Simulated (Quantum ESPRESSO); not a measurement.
# Cd K-edge XANES of CdAg (Pm-3m), part 2 of 3

What does one-electron theory with a core hole give for the Cd K edge of CdAg (Pm-3m)?

Quantum ESPRESSO 7.5; X-ray absorption near-edge structure, plane-wave PAW PBEsol, one-electron final states by a Lanczos continued fraction.

So far. Step 2 (The field without a hole): On this mesh the highest filled and lowest empty levels lie 0.37 eV apart, but the smearing tails reach them, so the set-up went on as for a metal, with the excited electron kept in a neutral cell. Step 3 (Spectrum without a core hole, Cd atom 1): Main maxima below 30 eV (height): 12.4 eV (1.21) and 28.1 eV (1.23). A K edge sees empty p states on the absorber.

### 6. Supercell with XCH, Cd atom 1

Level of this step: plane-wave PAW DFT, PBEsol, scalar-relativistic, self-consistent field (Quantum ESPRESSO).

The holes are 5.8 Å apart. The excited electron is kept in the cell, where it fills the lowest empty states and screens the hole.

scf.in

```
&control
   calculation='scf', prefix='x', pseudo_dir='../pp', outdir='tmp', tprnfor=.true.
/
&system
   ibrav=0, nat=8, ntyp=3, nbnd=58
   ecutwfc=45, ecutrho=560
   occupations='smearing', smearing='mv', degauss=0.015
/
&electrons
   conv_thr=8.0e-08, electron_maxstep=120
   mixing_beta=0.5
/
ATOMIC_SPECIES
Cd0 1.0 Cd.pbesol-n-kjpaw-1sch.UPF
Cd 1.0 Cd.pbesol-n-kjpaw.UPF
Ag 1.0 Ag.pbesol-n-kjpaw.UPF
CELL_PARAMETERS angstrom
  3.33000000 3.33000000 3.33000000
  -3.33000000 3.33000000 -3.33000000
  -3.33000000 3.33000000 3.33000000
ATOMIC_POSITIONS crystal
Cd0  0.50000000 0.00000000 0.00000000
Cd   0.00000000 0.50000000 0.00000000
Cd   0.50000000 0.50000000 0.50000000
Cd   0.00000000 0.00000000 0.50000000
Ag   0.00000000 0.00000000 0.00000000
Ag   0.50000000 0.50000000 0.00000000
Ag   0.00000000 0.50000000 0.50000000
Ag   0.50000000 0.00000000 0.50000000
K_POINTS automatic
6 6 6 0 0 0
```

The run is started by

```console
$ OMP_NUM_THREADS=1 mpirun --oversubscribe --bind-to none -np 4 pw.x -nk 4 -in scf.in > scf.out
```

Log:

```text
     [... banner and references ...]
[banner, memory and clock lines left out]
using ibrav=0 with symmetry is DISCOURAGED, use correct ibrav instead

     G-vector sticks info

     bravais-lattice index     =            0
     lattice parameter (alat)  =      10.8994  a.u.
     unit-cell volume          =     996.7570 (a.u.)^3
     number of atoms/cell      =            8
     number of atomic types    =            3
     number of electrons       =        93.00
     number of Kohn-Sham states=           58
     kinetic-energy cutoff     =      45.0000  Ry
     charge density cutoff     =     560.0000  Ry
     scf convergence threshold =      8.0E-08
     mixing beta               =       0.5000
     number of iterations used =            8  plain     mixing
     Exchange-correlation= SLA  PW   PSX  PSC
                           (   1   4  10   8   0   0   0)

     celldm(1)=  10.899429  celldm(2)=   0.000000  celldm(3)=   0.000000
     celldm(4)=   0.000000  celldm(5)=   0.000000  celldm(6)=   0.000000

     crystal axes: (cart. coord. in units of alat)
               a(1) = (   0.577350   0.577350   0.577350 )
               a(2) = (  -0.577350   0.577350  -0.577350 )
               a(3) = (  -0.577350   0.577350   0.577350 )

     reciprocal axes: (cart. coord. in units 2 pi/alat)
               b(1) = (  0.866025  0.866025  0.000000 )
               b(2) = ( -0.000000  0.866025 -0.866025 )
               b(3) = ( -0.866025 -0.000000  0.866025 )

     PseudoPot. #1 for Cd:     Pseudo is Projector augmented-wave + core cor, Zval = 13.0

     PseudoPot. #2 for Cd:     Pseudo is Projector augmented-wave + core cor, Zval = 12.0

[...]
End of self-consistent calculation

          k = 0.0000 0.0000 0.0000 (  5089 PWs)   bands (ev):

    -1.8504  -1.8504  -1.8504  -1.7957  -1.7957   3.6384   3.7629   3.7629
     3.7629   3.7973   3.7973   4.0143   4.0948   4.0948   4.0948   4.3229
     4.3229   4.3229   4.4253   4.4253   4.8286   6.7544   6.9495   6.9495
     7.7842   7.7842   8.0179   8.0179   8.0179   8.4428   8.4428   8.4428
     8.6403   8.6403   8.6403   8.7173   8.7173   8.7173   8.9706   8.9706
     8.9706  10.8976  10.8976  10.8976  11.5388  11.5388  11.5388  13.1731
    14.3808  14.3808  14.6219  14.6219  14.6219  17.7090  17.7090  17.7090
    22.1978  23.6847

     [... bands of 15 further k-points ...]

     the Fermi energy is    13.0502 ev

!    total energy              =   -2895.76009631 Ry
     total all-electron energy =    -85275.327804 Ry
     estimated scf accuracy    <       0.00000001 Ry
     smearing contrib. (-TS)   =       0.00047390 Ry
     internal energy E=F+TS    =   -2895.76057021 Ry

     The total energy is F=E-TS. E is the sum of the following terms:
     one-electron contribution =     -50.43090931 Ry
     hartree contribution      =     142.50644755 Ry
     xc contribution           =    -179.96188910 Ry
     ewald contribution        =    -626.42139912 Ry
     one-center paw contrib.   =   -2181.45282023 Ry

     convergence has been achieved in  11 iterations

     Forces acting on atoms (cartesian axes, Ry/au):

     atom    1 type  1   force =     0.00000000    0.00000000    0.00000000
     atom    2 type  2   force =    -0.00000000    0.00000000    0.00000000
     atom    3 type  2   force =     0.00000000   -0.00000000   -0.00000000
[...]
atom    7 type  3   force =    -0.00000000   -0.00000000   -0.00000000
     atom    8 type  3   force =     0.00000000    0.00000000   -0.00000000

     Total force =     0.000000     Total SCF correction =     0.000000

     XML data file, charge density, pseudopotentials, collected wavefunctions
```

It took 40 s on 4 MPI ranks of Intel Xeon 6975P-C (Granite Rapids), shared host; peak memory 0.36 GiB; 2.7 min of CPU time.

Energy with the hole: -1160229.941 eV, cores included.

### 7. Spectrum with XCH, Cd atom 1

The Lanczos recursion gives the spectrum without computing empty bands; each polarisation needs a run of its own on the full k mesh. xe0 is set between filled and empty states, and states below it are cut, here at the Fermi level, which holds the excited electron. The file of filecore holds the core orbital, taken from the hole-free data set.

xspectra.in

```
&input_xspectra
   calculation='xanes_dipole', edge='K'
   prefix='x', outdir='tmp', xiabs=1, xe0=13.0502
   xonly_plot=.false., x_save_file='xanes.sav'
   xniter=3000, xcheck_conv=20, xerror=0.005
   xcoordcrys=.false., xepsilon(1)=1, xepsilon(2)=0, xepsilon(3)=0
/
&plot
   xnepoint=501, xemin=-10, xemax=70, terminator=.true., cut_occ_states=.true.
   xgamma=0.4
/
&pseudos
   filecore='../Cd.wfc'
/
&cut_occ
   cut_desmooth=0.1, cut_stepl=0.05, cut_stepu=0.05, cut_ierror=1e-5
/
5 5 5 0 0 0
```

The run is started by

```console
$ OMP_NUM_THREADS=1 mpirun --oversubscribe --bind-to none -np 4 xspectra.x -nk 4 -in xspectra.in > xspectra.out
```

Log:

```text
     [... banner and references ...]
Reading input_file

     calculation: xanes_dipole

     xepsilon  [cartesian coordinates]:   1.000000   0.000000   0.000000

     xonly_plot: FALSE
        => complete calculation: Lanczos + spectrum plot

     filecore (core-wavefunction file): ../Cd.wfc

     main plot parameters:
        cut_occ_states: TRUE
        gamma_mode:  constant
        -> using xgamma [eV]:  0.40
        xemin [eV]: -10.00
        xemax [eV]:  70.00
        xnepoint:  501
        xe0 [eV]:  13.050200 (energy zero read in input file)

     WARNING: variable ef_r is obsolete

                      Reading SCF save directory: x.save

     tmp/x.save/

     Exchange-correlation= PBESOL
                           (   1   4  10   8   0   0   0)

     G-vector sticks info

                           Getting the Fermi energy

     From SCF save directory:
        ehomo [eV]:   13.3401 (highest occupied level)
        elumo [eV]:   13.5637 (lowest occupied level)
        ef    [eV]:   13.3401

     -> ef (in eV) will be written in x_save_file

                           Energy zero of the spectrum

     -> ef will NOT be used as energy zero of the spectrum
       (because xe0 read in input file)

     G-vector sticks info

     bravais-lattice index     =            0
     lattice parameter (alat)  =      10.8994  a.u.
     unit-cell volume          =     996.7570 (a.u.)^3
     number of atoms/cell      =            8
     number of atomic types    =            3
     number of electrons       =        93.00
     number of Kohn-Sham states=           58
     kinetic-energy cutoff     =      45.0000  Ry
     charge density cutoff     =     560.0000  Ry
     Exchange-correlation= PBESOL
                           (   1   4  10   8   0   0   0)

     celldm(1)=  10.899429  celldm(2)=   0.000000  celldm(3)=   0.000000
     celldm(4)=   0.000000  celldm(5)=   0.000000  celldm(6)=   0.000000

     crystal axes: (cart. coord. in units of alat)
               a(1) = (   0.577350   0.577350   0.577350 )
               a(2) = (  -0.577350   0.577350  -0.577350 )
               a(3) = (  -0.577350   0.577350   0.577350 )

     reciprocal axes: (cart. coord. in units 2 pi/alat)
               b(1) = (  0.866025  0.866025  0.000000 )
               b(2) = ( -0.000000  0.866025 -0.866025 )
               b(3) = ( -0.866025 -0.000000  0.866025 )

     PseudoPot. #1 for Cd:     Pseudo is Projector augmented-wave + core cor, Zval = 13.0

     PseudoPot. #2 for Cd:     Pseudo is Projector augmented-wave + core cor, Zval = 12.0

     PseudoPot. #3 for Ag:     Pseudo is Projector augmented-wave + core cor, Zval = 11.0

     atomic species   valence    mass     pseudopotential
     Cd0              13.00     1.00000     Cd( 1.00)
     Cd               12.00     1.00000     Cd( 1.00)
     Ag               11.00     1.00000     Ag( 1.00)

     48 Sym. Ops., with inversion, found

   Cartesian axes

     site n.     atom                  positions (alat units)
         1        Cd0    tau(   1) = (   0.2886751   0.2886751   0.2886751  )
         2        Cd     tau(   2) = (  -0.2886751   0.2886751  -0.2886751  )
         3        Cd     tau(   3) = (  -0.2886751   0.8660254   0.2886751  )
         4        Cd     tau(   4) = (  -0.2886751   0.2886751   0.2886751  )
         5        Ag     tau(   5) = (   0.0000000   0.0000000   0.0000000  )
         6        Ag     tau(   6) = (   0.0000000   0.5773503   0.0000000  )
         7        Ag     tau(   7) = (  -0.5773503   0.5773503   0.0000000  )
         8        Ag     tau(   8) = (   0.0000000   0.5773503   0.5773503  )

     number of k points=   125  Marzari-Vanderbilt smearing, width (Ry)=  0.0150

     Number of k-points >= 100: set verbosity='high' to print them.

     Dense  grid:   223119 G-vectors     FFT dimensions: (  90,  90,  90)

     Smooth grid:    40707 G-vectors     FFT dimensions: (  48,  48,  48)

     The potential is recalculated from file :
     tmp/x.save/charge-density

     Starting wfcs are   72 atomic wfcs
     Checking if some PAW data can be deallocated...

               Reading core wavefunction file for the absorbing atom

     ../Cd.wfc successfully read

                              Attributing the PAW radii
                     for the absorbing atom [units: Bohr radius]

        PAW proj 1: r_paw(l= 0)= 3.45  (1.5*r_cut)
        PAW proj 2: r_paw(l= 0)= 3.45  (1.5*r_cut)
        PAW proj 3: r_paw(l= 1)= 3.45  (1.5*r_cut)
        PAW proj 4: r_paw(l= 1)= 3.45  (1.5*r_cut)
        PAW proj 5: r_paw(l= 2)= 2.70  (1.5*r_cut)
        PAW proj 6: r_paw(l= 2)= 2.70  (1.5*r_cut)

        NB: The calculation will not necessary use all these r_paw values.
            - For a edge in the electric-dipole approximation,
              only the r_paw(l=1) values are used.
            - For a K edge in the electric-quadrupole approximation,
              only the r_paw(l=2) values are used.

            - For a L2 or L3 edge in the electric-quadrupole approximation,

              all projectors (s, p and d) are used.

                          Starting XANES calculation
                     in the electric dipole approximation

     Method of calculation based on the Lanczos recursion algorithm
        - STEP 1: Construction of a kpoint-dependent Lanczos basis,
          in which the Hamiltonian is tridiagonal (each 'iter'
          corresponds to the calculation of one more Lanczos vector)
        - STEP 2: Calculation of the cross-section as a continued fraction
          averaged over the k-points.

     ... Begin STEP 1 ...

        Radial transition matrix element(s) used in the calculation of the
        initial vector of the Lanczos basis (|tilde{phi}_abs> normalized)
        | For PAW proj. (l=1) #1: radial matrix element =   0.001237432
        | For PAW proj. (l=1) #2: radial matrix element =   0.002709900

NB: the    32 k-point are not all listed below because npool=  4
        |-------------------------------------------------------------
        ! k-point #     1:  ( 0.0000,  0.0000,  0.0000),  0.0160,   1
        |-------------------------------------------------------------
 okvan= T
        |   Norm of the initial Lanczos vector: 0.18692203E-02
        |   Estimated error at iter     20:   1.01125731
        |   Estimated error at iter     40:   0.51935054
        |   Estimated error at iter     60:   0.36005012
        |   Estimated error at iter     80:   0.34223966
        |   Estimated error at iter    100:   0.15626816
[...]
!   => CONVERGED at iter    140 with error=  0.00031779
        |-------------------------------------------------------------
        ! k-point #     2:  (-0.1732, -0.0000,  0.1732),  0.0160,   1
        |-------------------------------------------------------------
 okvan= T
        |   Norm of the initial Lanczos vector: 0.18692492E-02
[...]
!   => CONVERGED at iter    360 with error=  0.00436968
        |-------------------------------------------------------------
     [... 29 further k-points ...]
        ! k-point #    32:  ( 0.0000,  0.3464, -0.0000),  0.0160,   1
        |-------------------------------------------------------------
 okvan= T
        |   Norm of the initial Lanczos vector: 0.18692125E-02
[...]
|   Estimated error at iter    260:   0.04371089
        |   Estimated error at iter    280:   0.02885063
        |   Estimated error at iter    300:   0.01261032
        !   => CONVERGED at iter    320 with error=  0.00350959

     Results of STEP 1 successfully written in x_save_file
     x_save_file name:
     ->  xanes.sav
     x_save_file version:  2

     ... End STEP 1 ...

     ... Begin STEP 2 ...

     The spectrum is calculated using the following parameters:
        xe0 [eV]:   13.0502
        the occupied states are elimintate from the spectrum
        xemin [eV]: -10.00
        xemax [eV]:  70.00
        xnepoint:  501
        constant broadening parameter [eV]:    0.400
        Core level energy [eV]: -0.2671E+05
         (from electron binding energy of neutral atoms in X-ray data booklet)

     Cross-section successfully written in xanes.dat

     ... End STEP 2 ...

                                END JOB XSpectra
```

Elapsed: 56 s, on 4 MPI ranks; peak memory 0.31 GiB; 3.7 min of CPU time.

The Cd K spectrum, Cd atom 1, excited-electron core hole (neutral cell) (energy from the energy zero of the input (xe0, at the border of filled and empty states); intensity scaled to a mean of 1 over the first 20 eV; folded afterwards to Lorentzian half width 3.64 eV; the points at xe0, where the cut of filled states can leave a spike, are interpolated):

```csv
E (eV),intensity
-2.0,0.36
-0.5,0.48
1.0,0.63
2.5,0.80
4.0,0.95
5.5,1.06
7.0,1.12
8.5,1.14
10.0,1.15
11.5,1.14
13.0,1.09
14.5,1.03
16.0,0.99
17.5,0.98
19.0,1.00
20.5,1.02
22.0,1.04
23.5,1.06
25.0,1.09
26.5,1.10
28.0,1.09
29.5,1.08
31.0,1.06
```

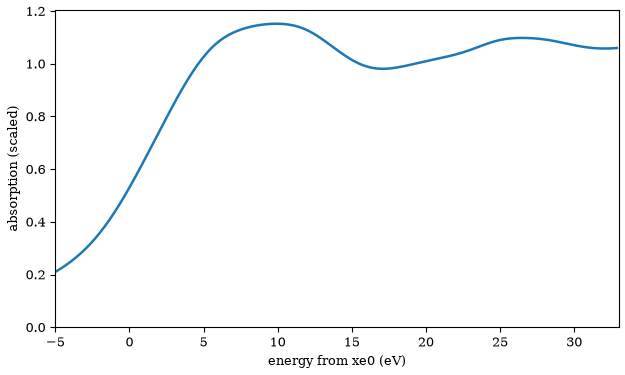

The Cd K edge, Cd atom 1, excited-electron core hole (neutral cell): main maxima at 9.8 and 26.5 eV.

Main maxima below 30 eV (height): 9.8 eV (1.15) and 26.5 eV (1.10). 

### 8. Spectrum with XCH, other settings, Cd atom 1

This attempt departs from the first core-hole run: cut_occ_states from yes to no.

xspectra.in, as its differences from that of step 7:

```diff
@@ -8,3 +8,3 @@
 &plot
-   xnepoint=501, xemin=-10, xemax=70, terminator=.true., cut_occ_states=.true.
+   xnepoint=501, xemin=-10, xemax=70, terminator=.true., cut_occ_states=.false.
    xgamma=0.4
@@ -17,2 +17,2 @@
 /
-5 5 5 0 0 0
+4 4 4 0 0 0
```

Log:

```text
     [... banner and references ...]
Reading input_file

     calculation: xanes_dipole

     xepsilon  [cartesian coordinates]:   1.000000   0.000000   0.000000

     xonly_plot: FALSE
        => complete calculation: Lanczos + spectrum plot

     filecore (core-wavefunction file): ../Cd.wfc

     main plot parameters:
        cut_occ_states: FALSE
        gamma_mode:  constant
        -> using xgamma [eV]:  0.40
        xemin [eV]: -10.00
        xemax [eV]:  70.00
        xnepoint:  501
        xe0 [eV]:  13.050200 (energy zero read in input file)

[...]
x_save_file name:
     ->  xanes.sav
     x_save_file version:  2

     ... End STEP 1 ...

     ... Begin STEP 2 ...

     The spectrum is calculated using the following parameters:
        xe0 [eV]:   13.0502
        the occupied states are NOT eliminated from the spectrum
        xemin [eV]: -10.00
        xemax [eV]:  70.00
        xnepoint:  501
        constant broadening parameter [eV]:    0.400
        Core level energy [eV]: -0.2671E+05
         (from electron binding energy of neutral atoms in X-ray data booklet)

     Cross-section successfully written in xanes.dat

     ... End STEP 2 ...

                                END JOB XSpectra
```

Elapsed: 28 s, on 4 MPI ranks; peak memory 0.31 GiB.

The run finished. A setting was moved off its sound value on purpose, so it serves as a test and not as the result.

The fault put into the input: transitions to filled states aren't cut.

This run also has another mesh (4×4×4 against 5×5×5), so the 7 % r.m.s. difference can't be laid on the changed setting alone. The highest intensity below 24 eV goes from 9.8 eV (1.15) to 9.0 eV (1.12).

```csv
E (eV),first run,this run
-2.0,0.36,0.61
-0.5,0.48,0.69
1.0,0.63,0.78
2.5,0.80,0.88
4.0,0.95,0.98
5.5,1.06,1.06
7.0,1.12,1.11
8.5,1.14,1.12
10.0,1.15,1.12
11.5,1.14,1.10
13.0,1.09,1.06
14.5,1.03,0.99
16.0,0.99,0.95
17.5,0.98,0.94
19.0,1.00,0.96
20.5,1.02,0.97
22.0,1.04,0.99
23.5,1.06,1.02
25.0,1.09,1.04
26.5,1.10,1.05
28.0,1.09,1.04
29.5,1.08,1.03
31.0,1.06,1.01
```

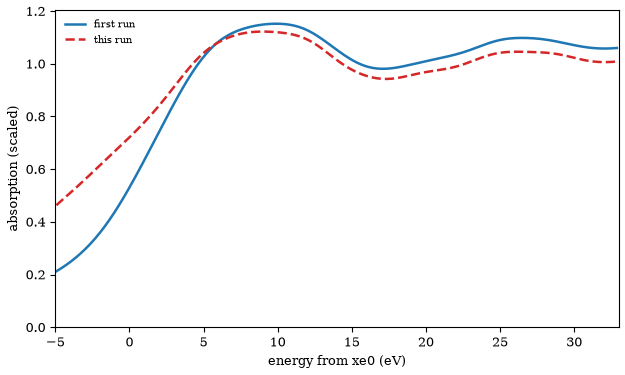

This run beside the first core-hole run.

(Continued in part 3 of 3.)

[Banner, clock and machine lines of the logs are left out without a mark of their own.]

[Logs are printed without paths, hosts, clocks, repeated set-up lines and the standing remarks that a program may print on its own settings, such as how far it seeks lower states.]

[Hosts, paths, dates, database ids (printed as entryN), source tags and the programs' standing remarks are cut or masked in the printed files.]

[Lists of maxima count a maximum above −3 eV only where it reaches 4 % of the highest in the window and stands out from its surroundings by 2 % of it (1.5 % where it reaches 55 %); shoulders and weaker maxima are passed over, and of the rest the first, up to two pre-edge ones and the few strongest are named.]
